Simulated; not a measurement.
# Magnetic order in a calculation of EuMg₂Sb₂

EuMg₂Sb₂ (space group P3̄m1, No. 164). Collinear spins, LDA+U. Arrows show the moments; their direction in space is only a way to draw them. Other atoms are drawn small. Thin lines mark a cell that repeats in the calculation.

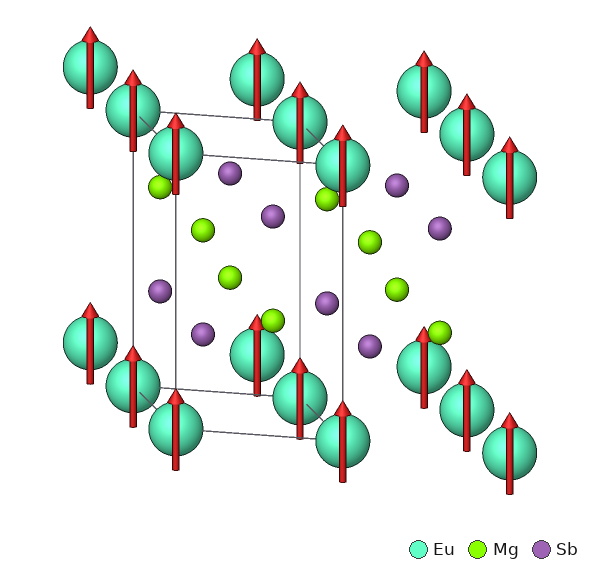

The Eu atoms carry 6.94 μB each, as the program attributes them to the atoms. The cell that ran holds one such atom, so the moments of all Eu atoms are parallel by construction. One run doesn't tell whether another order has a lower energy.

Run time: 28 s on 4 threads of AMD EPYC 9R45 (Zen 5), shared host (SCF and magnetic anisotropy, from a saved state, LDA+U, spin-polarised, EuMg2Sb2, 5 atoms, k-mesh 10×10×6, cutoff 420 eV). The earlier runs whose files it reads are not counted.
